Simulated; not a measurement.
**AlGaHCl (quintet): inputs that go wrong**

3 inputs are run for AlGaHCl (quintet) as typed; the log has to tell whether the result can be used and what must change.

Computed with an electronic-structure code, Gaussian basis. Level: the settings change from run to run.

19 further runs of the same task are left out: 6 that didn't finish, 13 set aside as unsound or not needed. Runs told in other sessions of the task aren't counted.

## Step 1: The geometry

The geometry is a PBE0/def2-TZVP stationary point (not a proven minimum) of the parent state, kept for this charge and spin. No spin-orbit coupling is included. The filled d shell of Ga may be among the frozen orbitals whatever the setting's name suggests.

4 atoms, charge 0, spin multiplicity 5.

Atoms are counted from 1 here; the program's logs count them from 0.

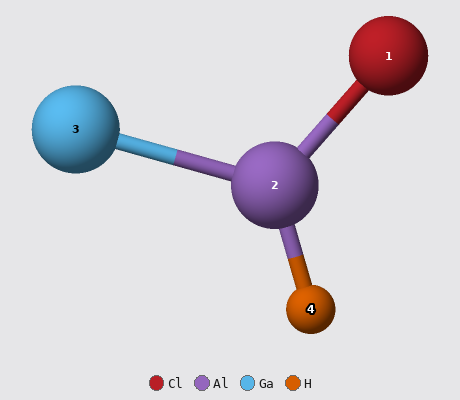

The geometry (chlorine red, aluminium purple, gallium blue, hydrogen orange); atoms are numbered from 1 in the order of the file.

As a file:

```csv
atom,x (Å),y (Å),z (Å)
Cl1,0.00000,-0.45411,2.38788
Al2,0.00000,0.89773,0.76888
Ga3,0.00000,-0.15217,-1.52569
H4,0.00000,2.46717,0.96497
```

## Step 2: Attempt 1

File in.yaml:

```yaml
crystal:
  periodic: [false, false, false]
  atoms:
    - {symbol: Cl, position_ang: [0.000000, -0.454110, 2.387882]}
    - {symbol: Al, position_ang: [0.000000, 0.897734, 0.768882]}
    - {symbol: Ga, position_ang: [0.000000, -0.152166, -1.525692]}
    - {symbol: H, position_ang: [0.000000, 2.467172, 0.964970]}
basis:
  gaussian: {orbitals: STO-3G}
magnetization: {spin_polarized: false, initial_magnetization: 4}
correlation: {active_space: {window: {electrons: 6, orbitals: 6}, states: [{multiplicity: 6, weights: [1, 1, 1, 1, 1, 1, 1, 1, 1, 1, 1, 1, 1, 1, 1, 1, 1, 1, 1, 1, 1, 1, 1, 1, 1, 1, 1, 1, 1, 1]}]}}
```

Started as:

```bash
dft run in.yaml --threads 1 --pin off --events-out ev --progress --plain --max-ram 2393MiB
```

Output:

```text
Functional definition: HF
  name "HF"
  cite "Fock, Z. Phys. 61, 126 (1930) doi:10.1007/BF01340294"
  parent pbe
  exchange = exact_x
  correlation = 0
557 factors; integrals over basis functions are off by at most 3.5e-8 eV
mean field evaluation 1: about -70617.4618 eV, gradient 2.2e1 eV
mean field evaluation 2: about -70617.4719 eV, gradient 2.2e1 eV
mean field evaluation 4: about -70618.6985 eV, gradient 1.5e1 eV
mean field evaluation 8: about -70620.7975 eV, gradient 2.9e0 eV
mean field evaluation 16: about -70620.8745 eV, gradient 1.1e-1 eV
mean field evaluation 32: about -70620.9143 eV, gradient 1.4e-4 eV
mean field evaluation 64: about -70620.8551 eV, gradient 5.0e-1 eV
mean field evaluation 96: about -70620.9143 eV, gradient 1.7e-3 eV
mean field evaluation 128: about -70620.9141 eV, gradient 3.0e-6 eV
mean field -70620.91428135 eV, -2595.2707312645 hartree, gradient 2.2e-6 eV, S^2 6.000000; 11 other end points of the search recorded, 0 dependent functions left out
reference -70620.91428135 eV, -2595.2707312645 hartree; 33, 29 occupied and 4, 8 virtual orbitals, 557 factors
Error: 6 electrons in 6 orbitals have no state of multiplicity 6
```

Run time: 4.4 s. Hardware: 1 thread of Intel Xeon at 2.60GHz, shared host.

What is wrong: The run stopped with an error. The list of states asked for (weights, spin or count) can't be met. Fix: mend what the message names.

## Step 3: Attempt 2

File in.yaml:

```yaml
crystal:
  periodic: [false, false, false]
  atoms:
    - {symbol: Cl, position_ang: [0.050000, 1.197734, 0.768882]}
    - {symbol: Al, position_ang: [0.000000, 0.897734, 0.768882]}
    - {symbol: Ga, position_ang: [0.000000, -0.152166, -1.525692]}
    - {symbol: H, position_ang: [0.000000, 2.467172, 0.964970]}
basis:
  gaussian: {orbitals: cc-pVDZ, fitting: {mean_field: def2-universal-jkfit}}
magnetization: {spin_polarized: true, initial_magnetization: 4}
hamiltonian: {pseudopotentials: {relativity: none}}
correlation: {method: mp2, electrons: valence}
accuracy: high
```

The command is unchanged.

Output, shortened:

```text
Functional definition: HF
  name "HF"
  cite "Fock, Z. Phys. 61, 126 (1930) doi:10.1007/BF01340294"
  parent pbe
[...]
540 factors; integrals over basis functions are off by at most 2.0e-1 eV
[...]
mean field -69209.08785346 eV, -2543.3870670102 hartree, gradient 1.8e-8 eV, S^2 6.029068; 13 other end points of the search recorded, 0 dependent functions left out
19 core orbitals not correlated: weight in the atoms' cores, before any rotation towards them, 0.323 or more for the frozen orbitals, at most 0.068 for the correlated occupied ones
reference -69209.08785346 eV, -2543.3870670102 hartree; 14, 10 occupied and 35, 39 virtual orbitals, 540 factors
second order -4.08076578 eV of doubles, -0.00000000 eV of singles
Total energy: -69213.16861924 eV, -2543.5370323864 hartree
```

Wall time 29 s (1 thread of Intel Xeon at 2.60GHz, shared host).

Diagnosis: The run converged, which proves nothing about the input. One atom lies on top of another. The shortest distance is 0.30 Å, against 1.58 Å in the geometry of step 1. Its energy belongs to another geometry. Cure: restore its position.

## Step 4: Attempt 3

File in.yaml:

```yaml
crystal:
  periodic: [false, false, false]
  atoms:
    - {symbol: Cl, position_ang: [0.000000, -0.454110, 2.387882]}
    - {symbol: Al, position_ang: [0.000000, 0.897734, 0.768882]}
    - {symbol: Ga, position_ang: [0.000000, -0.152166, -1.525692]}
    - {symbol: H, position_ang: [0.000000, 2.467172, 0.964970]}
basis:
  gaussian: {orbitals: aug-cc-pVTZ}
magnetization: {spin_polarized: false, initial_magnetization: 4}
correlation: {method: ccsdtq, electrons: all}
accuracy: high
```

Launched as before.

Output:

```text
Functional definition: HF
  name "HF"
  cite "Fock, Z. Phys. 61, 126 (1930) doi:10.1007/BF01340294"
  parent pbe
  exchange = exact_x
  correlation = 0
2639 factors; integrals over basis functions are off by at most 4.2e-9 eV
mean field evaluation 1: about -71432.7855 eV, gradient 1.0e1 eV
mean field evaluation 2: about -71432.7957 eV, gradient 1.0e1 eV
mean field evaluation 4: about -71435.0239 eV, gradient 4.4e0 eV
mean field evaluation 8: about -71436.2824 eV, gradient 8.3e-1 eV
mean field evaluation 16: about -71436.2878 eV, gradient 4.3e-4 eV
mean field evaluation 32: about -71436.2743 eV, gradient 5.9e-1 eV
mean field evaluation 64: about -71433.6679 eV, gradient 2.8e-1 eV
mean field evaluation 96: about -71433.4166 eV, gradient 5.4e0 eV
mean field evaluation 128: about -71436.2853 eV, gradient 3.7e-1 eV
mean field evaluation 160: about -71433.5572 eV, gradient 2.2e-2 eV
mean field evaluation 192: about -71431.8906 eV, gradient 1.4e0 eV
mean field evaluation 224: about -71431.0795 eV, gradient 6.3e-1 eV
mean field evaluation 256: about -71431.7660 eV, gradient 8.7e-1 eV
mean field evaluation 288: about -71431.3159 eV, gradient 3.9e-3 eV
mean field evaluation 320: about -71430.7560 eV, gradient 4.7e-1 eV
Error: SIGTERM received: run cancelled behind 331 evaluations of the mean field
```

Run time: 79 s. Hardware: 1 thread of Intel Xeon at 2.60GHz, shared host.

What is wrong: The run was cut at its time limit. The job is too large for the time given. Cure: a smaller basis or space, or a lower level; a longer limit helps only where the log shows it near its end.

## Step 5: How the runs ended

```csv
attempt,level,ended,cause,time
1,"CASSCF(6,6)/STO-3G",stopped by an error,"the list of states asked for (weights, spin or count) can't be met",4.4 s
2,MP2 on UHF/cc-pVDZ,converged,one atom lies on top of another,29 s
3,CCSDTQ on ROHF/aug-cc-pVTZ,cut at its time limit,the job is too large for the time given,79 s
```

1 stopped by an error, 1 converged, 1 cut at its time limit. The input that converges on a wrong geometry or spin is the dangerous one: no error points at it, so geometry and ⟨S²⟩ have to be checked.
